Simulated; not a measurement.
**Geometry relaxation, with input and output: YVSe₂O₈ (part 1 of 3)**

YVSe₂O₈ (24 atoms in the cell), computed with DFT, PBE, plane-wave PAW, default files, scalar-relativistic, no spin polarisation.

Its volume is 0.96 times that of the source entry. It belongs to a series of runs on one base structure; here: volume scaled by 0.96, ions relaxed.

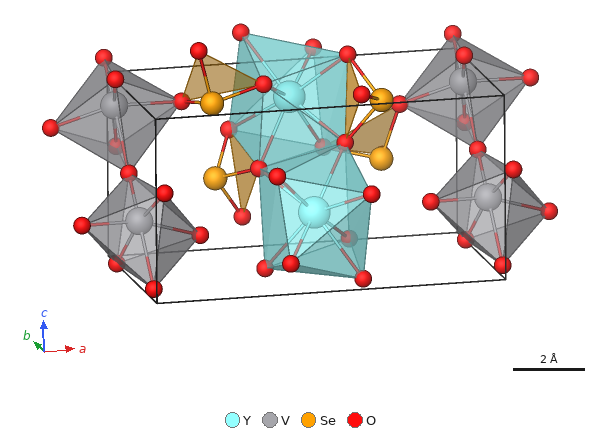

*The structure as given in the input (polyhedral view of the cell of the calculation, seen slightly off an axis; polyhedra are completed across the faces of the cell).*

Results in brief

- outcome: converged
- space group (tolerance 0.01 Å): Aem2 (39)
- electrons treated: 208
- free energy: −44481.3915 eV
- Fermi energy: 8.597 eV
- gap on the k-point mesh: 1.05 eV
- pressure: 3.72 GPa
- final volume: 296.95 Å³
- field gradient V_zz (10²¹ V/m²): Y 2.77, Y 2.77, V 3.37, V 3.37, Se −32.84, Se −32.84, Se −35.10, Se −35.10 (the first 8 of 24 sites)
- largest force (length of the vector) at the end: 0.016 eV/Å
- final cell: a = 10.263 Å, b = 5.380 Å, c = 5.380 Å, α = 88.19°, β = 90.00°, γ = 90.00°
- hardware: 4 threads of Arm Neoverse V2, 24 GiB of memory available, shared host
- wall time: 58 s (CPU time 3.8 min)
- peak memory: 1.5 GiB

Notes

Warnings of the run: the field gradients leave out spin–orbit coupling; the SCF threshold is looser than advised for the printed stress.

Input
```yaml
crystal:
  lattice:
    - [10.2629935746, 0.0, 0.0]
    - [0.0, 3.7439072258, 3.8641104023]
    - [0.0, -3.7439072258, 3.8641104023]
  atoms:
    - { symbol: "Y", position: [0.5, 0.3421898409, 0.3421898409] }
    - { symbol: "Y", position: [0.5, 0.8421898409, 0.8421898409] }
    - { symbol: V, position: [0.0, 0.3558635686, 0.3558635686] }
    - { symbol: V, position: [0.0, 0.8558635686, 0.8558635686] }
    - { symbol: Se, position: [0.2237463823, 0.4438687044, 0.9438687044] }
    - { symbol: Se, position: [0.7762536177, 0.9438687044, 0.4438687044] }
    - { symbol: Se, position: [0.2952103197, 0.9086209655, 0.4086209655] }
    - { symbol: Se, position: [0.7047896803, 0.4086209655, 0.9086209655] }
    - { symbol: O, position: [0.1783418232, 0.3818662234, 0.2501666004] }
    - { symbol: O, position: [0.8216581768, 0.2501666004, 0.3818662234] }
    - { symbol: O, position: [0.8216581768, 0.8818662234, 0.7501666004] }
    - { symbol: O, position: [0.1783418232, 0.7501666004, 0.8818662234] }
    - { symbol: O, position: [0.0, 0.5623134532, 0.5623134532] }
    - { symbol: O, position: [0.0, 0.0623134532, 0.0623134532] }
    - { symbol: O, position: [0.0347339779, 0.0742605036, 0.5742605036] }
    - { symbol: O, position: [0.9652660221, 0.5742605036, 0.0742605036] }
    - { symbol: O, position: [0.3809761926, 0.5103102729, 0.0103102729] }
    - { symbol: O, position: [0.6190238074, 0.0103102729, 0.5103102729] }
    - { symbol: O, position: [0.3633934366, 0.1128140981, 0.6128140981] }
    - { symbol: O, position: [0.6366065634, 0.6128140981, 0.1128140981] }
    - { symbol: O, position: [0.3864241649, 0.661751112, 0.5134746571] }
    - { symbol: O, position: [0.6135758351, 0.5134746571, 0.661751112] }
    - { symbol: O, position: [0.6135758351, 0.161751112, 0.0134746571] }
    - { symbol: O, position: [0.3864241649, 0.0134746571, 0.161751112] }
kpoints:
  mp_grid: { grid: [2, 4, 4] }
scf:
  occupations: { method: fermi_dirac, width: 0.02 }
hamiltonian:
  xc: pbe
  pseudopotentials: { kind: paw }
output:
  forces: true
  stress: true
  populations: true
  efg:
    quadrupole_moments_barn: { V: -0.052, O: -0.02558 }
    contact_densities: true
relax:
  f_tol: 0.02
  max_steps: 60
```

Launched with:
```bash
dft run input.yaml --threads 4 --pin off --max-ram 8192MiB --backend cpu --events-out ev --progress --plain --runs-dir out
```

Output
```
Warning: output.stress: scf.convergence.dr2_threshold = 1e-7 eV (the SCF's general default) is looser than the 2.4e-9 eV advised for a printed stress (1e-10 eV for each atom of the cell: 24). What an SCF threshold leaves in a stress goes as its square root, and in the free energy as the threshold itself, and one threshold admits the most on a small cell: of the crystals measured, under no hybrid functional and no lock of the moments, on runs that ended without the residual-converged pass, on stresses that held no estimate of that error, the worst erred by over 100 MPa in a component at 1e-7 eV an atom and by under 5 at 1e-10. Every solve of this run answers to scf.convergence.dr2_threshold, and the tensor of one is reported: a single SCF on the reported geometry and on this run's grids (its basis.xc_grid and basis.ecutrho_ratio typed), with scf.convergence.dr2_threshold at 2.4e-9 eV or tighter, prints it and tightens no other solve. Else set scf.convergence.dr2_threshold to 2.4e-9 eV or tighter. The threshold is an SCF's pass mark: one that does not reach it within its budget of iterations ends unconverged, or closes short of it on a stop that the run arms, and scf.convergence.dr2_threshold's page says what that costs each kind of run
Y: output.efg is read without spin–orbit coupling, which moves field gradients at and beside such atoms by some per cent and up to a factor of two; PAW files take it under magnetization.noncollinear and magnetization.spin_orbit
Engine: dft, aarch64-unknown-linux-gnu
Pseudopotentials: kind: paw
Pseudopotential: Y, paw, valence charge 11, recommended cutoff 420 eV (normal), Y.paw
Pseudopotential: V, paw, valence charge 13, recommended cutoff 420 eV (normal), V.paw
Pseudopotential: Se, paw, valence charge 16, recommended cutoff 420 eV (normal), Se.paw
Pseudopotential: O, paw, valence charge 6, recommended cutoff 420 eV (normal), O.paw
Functional definition: PBE
  parameter kappa = 0.804
  parameter beta = 0.06672455060314922
  exchange = pbe_x(kappa = kappa, mu = beta*pi^2/3)
  correlation = pbe_c(beta = beta)
Crystal: 24 atoms, lattice volume = 296.947 Å³
Basis set: ecut = 420 eV, 5775 PW (Γ), exchange–correlation on 144×72×72 points (8 copies of the dense FFT grid, shifted against one another)
Bands: 128, of which v1, the nominal top of the filled ones, is band 104 counted from 1 (103 counted from 0)
Symmetry: 4 space group operations
Space group: Aem2 (ITA 39), of the structure as read, at distance tolerance 6.7e-5 Å
k-points: 14 of 32 (time reversal used)
Non-local potential: Y, projectors of the file, l = 0: 3, l = 1: 2, l = 2: 2, l = 3: 1
Non-local potential: V, projectors of the file, l = 0: 3, l = 1: 2, l = 2: 3, l = 3: 1
Non-local potential: Se, projectors of the file, l = 0: 2, l = 1: 2, l = 2: 3, l = 3: 1
Non-local potential: O, projectors of the file, l = 0: 2, l = 1: 2, l = 2: 1
PAW form: soft (Blöchl's): semilocal exchange-correlation on the pseudo side does not see the compensation charge
PAW one-centre angular grid: Y, 590 points (default); XC on 64 Gauss nodes
PAW one-centre angular grid: V, 590 points (default); XC on 64 Gauss nodes
PAW one-centre angular grid: Se, 590 points (default); XC on 64 Gauss nodes
PAW one-centre angular grid: O, 110 points (default); XC on 64 Gauss nodes
Initial density: superposition of atomic densities (neutral atoms: chi_scale 0, normalization atom), corrected by the library's trained network
Initial wavefunctions: pseudopotential atomic-orbital guess
Functional: x = pbe(κ = 0.804, μ = 0.2195149727645171), c = pbe(β = 0.06672455060314922)
SCF iter   1: F=—  HF=-44481.331689 eV  |F-HF|=—  |Δ(HF+E_count)|=         —  Δρ=9.79e-3  dr2=4.98e-1  ethr=1.77e-3  ⟨swp⟩=5.6  Hψ=6393  notcnv=0  defer=14
preconditioner: auto → Resta (q_TF=auto, 2.571 Å⁻¹)  ε∞=5.0  [insulator: Δε(μ)=1.247 eV  Ē_g=13.033 eV  σ=0.020 eV  W_gap=1.00  n_scr=76 (ndim 8)  ℏωp=26.2 eV  f_vac=0.058  D(μ)=0.00/eV (n_scr^D=0)  ε∞_Penn≈5.0]
SCF iter   2: F=—  HF=-44481.305389 eV  |F-HF|=—  |Δ(HF+E_count)|=   2.63e-2  Δρ=1.19e-2  dr2=4.23e-1  ethr=2.40e-4  ⟨swp⟩=2.3  Hψ=3277  notcnv=0  defer=256
SCF iter   3: F=—  HF=-44481.261101 eV  |F-HF|=—  |Δ(HF+E_count)|=   4.43e-2  Δρ=3.71e-3  dr2=6.72e-2  ethr=2.03e-4  ⟨swp⟩=2.0  Hψ=2372  notcnv=0  defer=256
SCF iter   4: F=—  HF=-44481.250669 eV  |F-HF|=—  |Δ(HF+E_count)|=   1.04e-2  Δρ=1.49e-3  dr2=1.27e-2  ethr=3.23e-5  ⟨swp⟩=2.0  Hψ=2273  notcnv=0  defer=256
SCF iter   5: F=—  HF=-44481.247975 eV  |F-HF|=—  |Δ(HF+E_count)|=   2.69e-3  Δρ=7.65e-4  dr2=2.25e-3  ethr=6.10e-6  ⟨swp⟩=2.0  Hψ=2371  notcnv=0  defer=256
SCF iter   6: F=—  HF=-44481.247816 eV  |F-HF|=—  |Δ(HF+E_count)|=   1.58e-4  Δρ=3.61e-4  dr2=3.91e-4  ethr=1.08e-6  ⟨swp⟩=2.0  Hψ=2747  notcnv=0  defer=256
SCF iter   7: F=—  HF=-44481.247810 eV  |F-HF|=—  |Δ(HF+E_count)|=   6.05e-6  Δρ=1.47e-4  dr2=5.49e-5  ethr=1.88e-7  ⟨swp⟩=2.0  Hψ=2256  notcnv=0  defer=256
SCF iter   8: F=-44481.247826 eV  HF=-44481.247825 eV  |F-HF|=2.09e-7  |Δ(HF+E_count)|=   1.51e-5  Δρ=5.08e-5  dr2=7.41e-6  ethr=4.81e-9  ⟨swp⟩=3.0  Hψ=6383  notcnv=0
SCF 1 converged in 8 iterations: F = -44481.247826 eV  dr2 = 7.41e-6
  greatest PAW one-centre occupation: 1.000 electrons in one spin orbital (limit 2), on the Se atom at site 7 (counted from 0), in its partial waves of l = 2
relax step   1: F+E_penalty+E_count = -44481.24782567 eV  Δ(F+E_penalty+E_count) = +0.000e0 eV  max|allowed force component| = 1.086e0 eV/Å  Δτ_max = 0.0000 Å  (8 SCF iters, dr2 threshold 1.00e-5 eV, accepted)
Initial density: handed on by an earlier stage of this run
Initial wavefunctions: those handed on with the density
iter 1 solved again at ethr=5.06e-5 eV; its pass at ethr=3.10e-3 eV (dr2=1.05e-1 eV) is discarded
SCF iter   1: F=—  HF=-44481.362338 eV  |F-HF|=—  |Δ(HF+E_count)|=         —  Δρ=8.96e-3  dr2=1.06e-1  ethr=5.06e-5  ⟨swp⟩=1.1  Hψ=5639  notcnv=0  defer=256
preconditioner: auto → Resta (q_TF=auto, 2.571 Å⁻¹)  ε∞=5.2  [insulator: Δε(μ)=1.106 eV  Ē_g=12.809 eV  σ=0.020 eV  W_gap=1.00  n_scr=76 (ndim 8)  ℏωp=26.2 eV  f_vac=0.051  D(μ)=0.00/eV (n_scr^D=0)  ε∞_Penn≈5.2]
SCF iter   2: F=—  HF=-44481.354441 eV  |F-HF|=—  |Δ(HF+E_count)|=   7.90e-3  Δρ=5.48e-3  dr2=4.98e-2  ethr=5.06e-5  ⟨swp⟩=2.0  Hψ=2400  notcnv=0  defer=256
SCF iter   3: F=—  HF=-44481.355117 eV  |F-HF|=—  |Δ(HF+E_count)|=   6.75e-4  Δρ=4.46e-3  dr2=5.59e-2  ethr=2.40e-5  ⟨swp⟩=2.0  Hψ=2736  notcnv=0  defer=256
SCF iter   4: F=—  HF=-44481.350321 eV  |F-HF|=—  |Δ(HF+E_count)|=   4.80e-3  Δρ=1.94e-3  dr2=1.17e-2  ethr=2.40e-5  ⟨swp⟩=2.0  Hψ=2378  notcnv=0  defer=256
SCF iter   5: F=—  HF=-44481.348896 eV  |F-HF|=—  |Δ(HF+E_count)|=   1.43e-3  Δρ=4.52e-4  dr2=4.25e-4  ethr=5.61e-6  ⟨swp⟩=2.0  Hψ=2442  notcnv=0  defer=256
SCF iter   6: F=—  HF=-44481.348960 eV  |F-HF|=—  |Δ(HF+E_count)|=   6.44e-5  Δρ=2.52e-4  dr2=1.46e-4  ethr=2.04e-7  ⟨swp⟩=2.0  Hψ=2315  notcnv=0  defer=256
SCF iter   7: F=-44481.348976 eV  HF=-44481.348971 eV  |F-HF|=4.64e-6  |Δ(HF+E_count)|=   1.13e-5  Δρ=6.36e-5  dr2=9.66e-6  ethr=3.54e-8  ⟨swp⟩=2.1  Hψ=5683  notcnv=0
SCF 2 converged in 7 iterations: F = -44481.348976 eV  dr2 = 9.66e-6
relax step   2: F+E_penalty+E_count = -44481.34897589 eV  Δ(F+E_penalty+E_count) = -1.012e-1 eV  max|allowed force component| = 5.457e-1 eV/Å  Δτ_max = 0.0643 Å  (7 SCF iters, dr2 threshold 7.37e-5 eV, accepted)
SCF iter   1: F=—  HF=-44481.392478 eV  |F-HF|=—  |Δ(HF+E_count)|=         —  Δρ=5.14e-3  dr2=3.18e-2  ethr=1.03e-4  ⟨swp⟩=3.1  Hψ=3453  notcnv=0  defer=256
preconditioner: auto → Resta (q_TF=auto, 2.571 Å⁻¹)  ε∞=5.3  [insulator: Δε(μ)=1.065 eV  Ē_g=12.712 eV  σ=0.020 eV  W_gap=1.00  n_scr=76 (ndim 8)  ℏωp=26.2 eV  f_vac=0.051  D(μ)=0.00/eV (n_scr^D=0)  ε∞_Penn≈5.3]
SCF iter   2: F=—  HF=-44481.387032 eV  |F-HF|=—  |Δ(HF+E_count)|=   5.45e-3  Δρ=2.49e-3  dr2=7.16e-3  ethr=1.53e-5  ⟨swp⟩=2.0  Hψ=2783  notcnv=0  defer=256
SCF iter   3: F=—  HF=-44481.386800 eV  |F-HF|=—  |Δ(HF+E_count)|=   2.32e-4  Δρ=9.34e-4  dr2=2.13e-3  ethr=3.44e-6  ⟨swp⟩=2.1  Hψ=2341  notcnv=0  defer=256
SCF iter   4: F=—  HF=-44481.386737 eV  |F-HF|=—  |Δ(HF+E_count)|=   6.33e-5  Δρ=7.63e-4  dr2=1.90e-3  ethr=1.02e-6  ⟨swp⟩=2.0  Hψ=2447  notcnv=0  defer=256
SCF iter   5: F=—  HF=-44481.386554 eV  |F-HF|=—  |Δ(HF+E_count)|=   1.83e-4  Δρ=2.47e-4  dr2=1.82e-4  ethr=9.12e-7  ⟨swp⟩=2.0  Hψ=2300  notcnv=0  defer=256
SCF iter   6: F=—  HF=-44481.386551 eV  |F-HF|=—  |Δ(HF+E_count)|=   2.67e-6  Δρ=1.05e-4  dr2=3.19e-5  ethr=8.74e-8  ⟨swp⟩=2.1  Hψ=2153  notcnv=0  defer=256
SCF iter   7: F=-44481.386551 eV  HF=-44481.386552 eV  |F-HF|=9.90e-7  |Δ(HF+E_count)|=   8.40e-7  Δρ=4.72e-5  dr2=6.23e-6  ethr=8.95e-9  ⟨swp⟩=4.0  Hψ=5242  notcnv=0
SCF 3 converged in 7 iterations: F = -44481.386551 eV  dr2 = 6.23e-6
relax step   3: F+E_penalty+E_count = -44481.38655129 eV  Δ(F+E_penalty+E_count) = -3.758e-2 eV  max|allowed force component| = 2.803e-1 eV/Å  Δτ_max = 0.0325 Å  (7 SCF iters, dr2 threshold 1.86e-5 eV, accepted)
SCF iter   1: F=—  HF=-44481.391577 eV  |F-HF|=—  |Δ(HF+E_count)|=         —  Δρ=3.37e-3  dr2=1.49e-2  ethr=8.89e-5  ⟨swp⟩=2.4  Hψ=3213  notcnv=0  defer=253
preconditioner: auto → Resta (q_TF=auto, 2.571 Å⁻¹)  ε∞=5.3  [insulator: Δε(μ)=1.065 eV  Ē_g=12.702 eV  σ=0.020 eV  W_gap=1.00  n_scr=76 (ndim 8)  ℏωp=26.2 eV  f_vac=0.051  D(μ)=0.00/eV (n_scr^D=0)  ε∞_Penn≈5.3]
SCF iter   2: F=—  HF=-44481.390670 eV  |F-HF|=—  |Δ(HF+E_count)|=   9.07e-4  Δρ=2.05e-3  dr2=6.93e-3  ethr=7.19e-6  ⟨swp⟩=2.0  Hψ=2929  notcnv=0  defer=256
SCF iter   3: F=—  HF=-44481.390562 eV  |F-HF|=—  |Δ(HF+E_count)|=   1.08e-4  Δρ=1.54e-3  dr2=5.97e-3  ethr=3.33e-6  ⟨swp⟩=2.0  Hψ=2406  notcnv=0  defer=256
SCF iter   4: F=—  HF=-44481.390075 eV  |F-HF|=—  |Δ(HF+E_count)|=   4.87e-4  Δρ=5.87e-4  dr2=9.30e-4  ethr=2.87e-6  ⟨swp⟩=2.0  Hψ=2281  notcnv=0  defer=256
SCF iter   5: F=—  HF=-44481.389993 eV  |F-HF|=—  |Δ(HF+E_count)|=   8.14e-5  Δρ=1.52e-4  dr2=5.41e-5  ethr=4.47e-7  ⟨swp⟩=2.0  Hψ=2223  notcnv=0  defer=256
SCF iter   6: F=-44481.389993 eV  HF=-44481.389996 eV  |F-HF|=2.69e-6  |Δ(HF+E_count)|=   2.93e-6  Δρ=8.84e-5  dr2=1.78e-5  ethr=9.54e-9  ⟨swp⟩=3.8  Hψ=4772  notcnv=0
SCF 4 converged in 6 iterations: F = -44481.389993 eV  dr2 = 1.78e-5
relax step   4: F+E_penalty+E_count = -44481.38999345 eV  Δ(F+E_penalty+E_count) = -3.442e-3 eV  max|allowed force component| = 1.212e-1 eV/Å  Δτ_max = 0.0188 Å  (6 SCF iters, dr2 threshold 1.98e-5 eV, accepted)
SCF iter   1: F=—  HF=-44481.391822 eV  |F-HF|=—  |Δ(HF+E_count)|=         —  Δρ=2.18e-3  dr2=5.97e-3  ethr=3.24e-5  ⟨swp⟩=2.9  Hψ=3422  notcnv=0  defer=253
preconditioner: auto → Resta (q_TF=auto, 2.571 Å⁻¹)  ε∞=5.3  [insulator: Δε(μ)=1.038 eV  Ē_g=12.698 eV  σ=0.020 eV  W_gap=1.00  n_scr=76 (ndim 8)  ℏωp=26.2 eV  f_vac=0.052  D(μ)=0.00/eV (n_scr^D=0)  ε∞_Penn≈5.3]
SCF iter   2: F=—  HF=-44481.391327 eV  |F-HF|=—  |Δ(HF+E_count)|=   4.94e-4  Δρ=1.31e-3  dr2=2.81e-3  ethr=2.87e-6  ⟨swp⟩=2.1  Hψ=2945  notcnv=0  defer=250
SCF iter   3: F=—  HF=-44481.391267 eV  |F-HF|=—  |Δ(HF+E_count)|=   6.09e-5  Δρ=9.59e-4  dr2=2.31e-3  ethr=1.35e-6  ⟨swp⟩=2.0  Hψ=2748  notcnv=0  defer=250
SCF iter   4: F=—  HF=-44481.391361 eV  |F-HF|=—  |Δ(HF+E_count)|=   9.47e-5  Δρ=3.89e-4  dr2=3.88e-4  ethr=1.11e-6  ⟨swp⟩=2.0  Hψ=2366  notcnv=0  defer=250
SCF iter   5: F=—  HF=-44481.391324 eV  |F-HF|=—  |Δ(HF+E_count)|=   3.69e-5  Δρ=9.00e-5  dr2=1.90e-5  ethr=1.86e-7  ⟨swp⟩=2.0  Hψ=2274  notcnv=0  defer=250
SCF iter   6: F=—  HF=-44481.391325 eV  |F-HF|=—  |Δ(HF+E_count)|=   9.07e-7  Δρ=5.03e-5  dr2=5.56e-6  ethr=9.12e-9  ⟨swp⟩=2.0  Hψ=2223  notcnv=0  defer=250
SCF iter   7: F=-44481.391326 eV  HF=-44481.391326 eV  |F-HF|=2.04e-7  |Δ(HF+E_count)|=   4.60e-7  Δρ=1.35e-5  dr2=4.27e-7  ethr=1.32e-9  ⟨swp⟩=3.9  Hψ=5117  notcnv=0
SCF 5 converged in 7 iterations: F = -44481.391326 eV  dr2 = 4.27e-7
  greatest PAW one-centre occupation: 1.000 electrons in one spin orbital (limit 2), on the Se atom at site 6 (counted from 0), in its partial waves of l = 2
relax step   5: F+E_penalty+E_count = -44481.39132587 eV  Δ(F+E_penalty+E_count) = -1.332e-3 eV  max|allowed force component| = 3.942e-2 eV/Å  Δτ_max = 0.0118 Å  (7 SCF iters, dr2 threshold 2.74e-6 eV, accepted)
SCF iter   1: F=—  HF=-44481.391178 eV  |F-HF|=—  |Δ(HF+E_count)|=         —  Δρ=2.46e-4  dr2=7.50e-5  ethr=3.53e-7  ⟨swp⟩=2.0  Hψ=3233  notcnv=0  defer=252
preconditioner: auto → Resta (q_TF=auto, 2.571 Å⁻¹)  ε∞=5.3  [insulator: Δε(μ)=1.046 eV  Ē_g=12.701 eV  σ=0.020 eV  W_gap=1.00  n_scr=76 (ndim 8)  ℏωp=26.2 eV  f_vac=0.051  D(μ)=0.00/eV (n_scr^D=0)  ε∞_Penn≈5.3]
SCF iter   2: F=—  HF=-44481.391457 eV  |F-HF|=—  |Δ(HF+E_count)|=   2.79e-4  Δρ=1.45e-4  dr2=3.52e-5  ethr=3.61e-8  ⟨swp⟩=2.3  Hψ=2702  notcnv=0  defer=252
SCF iter   3: F=—  HF=-44481.391460 eV  |F-HF|=—  |Δ(HF+E_count)|=   2.29e-6  Δρ=1.40e-4  dr2=5.76e-5  ethr=1.69e-8  ⟨swp⟩=2.0  Hψ=2656  notcnv=0  defer=252
SCF iter   4: F=—  HF=-44481.391453 eV  |F-HF|=—  |Δ(HF+E_count)|=   6.07e-6  Δρ=2.79e-5  dr2=2.26e-6  ethr=1.69e-8  ⟨swp⟩=2.0  Hψ=2240  notcnv=0  defer=252
SCF iter   5: F=—  HF=-44481.391453 eV  |F-HF|=—  |Δ(HF+E_count)|=   1.85e-7  Δρ=1.09e-5  dr2=2.83e-7  ethr=1.09e-9  ⟨swp⟩=2.0  Hψ=2291  notcnv=0  defer=252
SCF iter   6: F=-44481.391453 eV  HF=-44481.391453 eV  |F-HF|=2.74e-8  |Δ(HF+E_count)|=   8.27e-9  Δρ=5.89e-6  dr2=8.71e-8  ethr=4.81e-11  ⟨swp⟩=4.0  Hψ=5375  notcnv=0
SCF 6 converged in 6 iterations: F = -44481.391453 eV  dr2 = 8.71e-8
relax step   6: F+E_penalty+E_count = -44481.39145329 eV  Δ(F+E_penalty+E_count) = -1.274e-4 eV  max|allowed force component| = 1.567e-2 eV/Å  Δτ_max = 0.0017 Å  (6 SCF iters, accepted)
```
